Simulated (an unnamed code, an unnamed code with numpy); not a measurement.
## GaSe: pressure against V/V0, fitted and tested on a withheld row

System: GaSe, 2 Ga and 2 Se in the cell, space group R3m. Cell as run: a = 8.449, b = 8.449, c = 8.449 Å, angles 25.6, 25.6, 25.6°, 4 atoms. From the study “GaSe: band edges against volume”.

Method: DFT PBEsol, scalar-relativistic, plane waves, PAW (unnamed code). Settings shared by all rows: cutoff 420 eV, 9×9×9 k-mesh. A parabola through the 4 points from -0.3 to 1.4 GPa with the conduction minimum at T gives a gap of 1.11 eV and a slope of -511 meV/GPa at zero pressure. Semilocal functionals usually give gaps that are too small, and light masses that are too light along with them. Spin–orbit coupling is left out, which can shift and split bands of the heavier elements. If the crystal is layered, the relaxed spacing and all that follows from it lack the dispersion forces that bind the layers.

Computed values, one withheld:

| V/V0 | pressure (GPa) |
| --- | --- |
| 0.85 | 6.63 |
| 0.9 | 3.20 |
| 0.94 | 1.40 |
| 0.97 | 0.52 |
| 1.03 | -0.24 |
| 1.06 | ? |

**Question.** What pressure should the row at V/V0 = 1.06 hold? Fit a suitable law to the other rows.

**Law.** The bulk modulus is B = −dP/d ln V, and it changes with volume, so the pressure is fitted as a parabola in u = ln(V/0.97). In symbols, P = c0 + c1 u + c2 u², with pressure in GPa.

**Fit.** Least squares on 5 rows gives c0 = 0.50432, c1 = -22.9362 and c2 = 177.194.

```
V/V0          u  computed     fit  computed − fit
0.85   -0.13206      6.63   6.623           0.007
 0.9  -0.074901      3.20   3.216          -0.016
0.94  -0.031416      1.40   1.400           0.000
0.97          0      0.52   0.504           0.016
1.03   0.060018     -0.24  -0.234          -0.006
```

At V = 0.97, where u = 0, the slope gives B = −dP/d ln V = 22.9 GPa. The fit crosses zero pressure at u = 0.0281, V = 0.9976.

**Prediction.** At V/V0 = 1.06, u = 0.088728, so the law predicts -0.136 GPa. The computed value is -0.29 GPa, 0.154 below the prediction. The row lies beyond the fitted rows, so this is an extrapolation. The miss is 14 times the rms residual of the fit, 0.011.

So the prediction fails: the law follows the fitted rows but not this one.

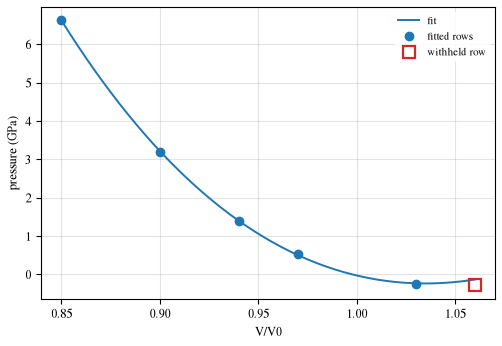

The rows, the fitted law and the withheld row.

Wall times in the study that this comes from, which may hold more runs than are used here (unnamed code, PBEsol, GaSe, 4 atoms, cutoff 420 eV), all on 4 threads of Arm Neoverse V2, shared host:

| run | k-mesh | dense mesh | runs | wall time |
| --- | --- | --- | --- | --- |
| SCF | 6×6×6 | – | 1 | 2.1 s |
| cell relaxation | 9×9×9 | – | 8 | 13 to 77 s each |
| SCF, dense-mesh levels and bands, from a saved state | 9×9×9 | 18×18×18 | 6 | 32 to 43 s each |
| SCF and states at listed k-points, from a saved state | 9×9×9 | – | 8 | 4.7 to 20 s each |

[Launcher and loader lines and one remark on files are left out of these logs.]

[Logs are printed without paths, hosts, clocks, repeated set-up lines and the standing remarks that a program may print on its own settings, such as how far it seeks lower states.]

[Hosts, paths, dates, database ids (printed as entryN), source tags and the programs' standing remarks are cut or masked in the printed files.]
